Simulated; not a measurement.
# Structure of TiCo

TiCo (space group Pm3̄m, No. 221), with a = 2.985 Å. The picture shows the structure after relaxing cell and atoms with PBE.

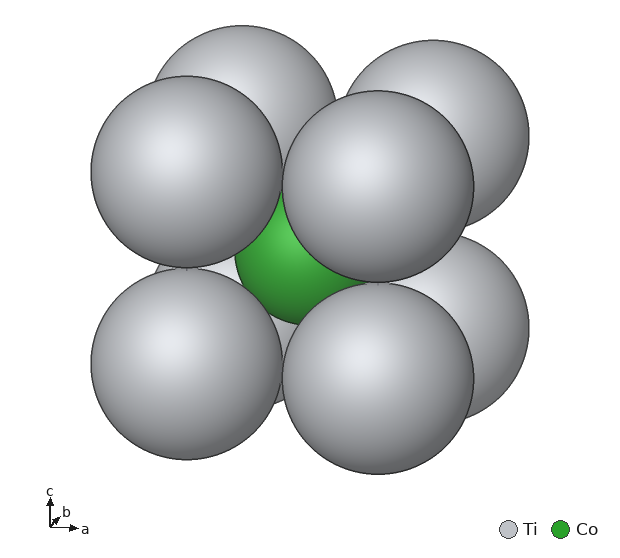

Balls are drawn so that nearest neighbours touch.

Around each Ti lie eight Co and six Ti, eight at 2.58 Å and six at 2.98 Å. Around each Co lie eight Ti, at the corners of a regular cube, 2.58 Å away.

With 1 formula unit in a cell of 26.6 Å³ the density is 6.67 g/cm³. Whether TiCo takes this structure at room conditions isn't tested here.

The run (cell relaxation, PBE, spin-polarised, TiCo, 2 atoms, k-mesh 12×12×12, cutoff 420 eV) took 7.3 s on 4 threads of Arm Neoverse V1, shared host.
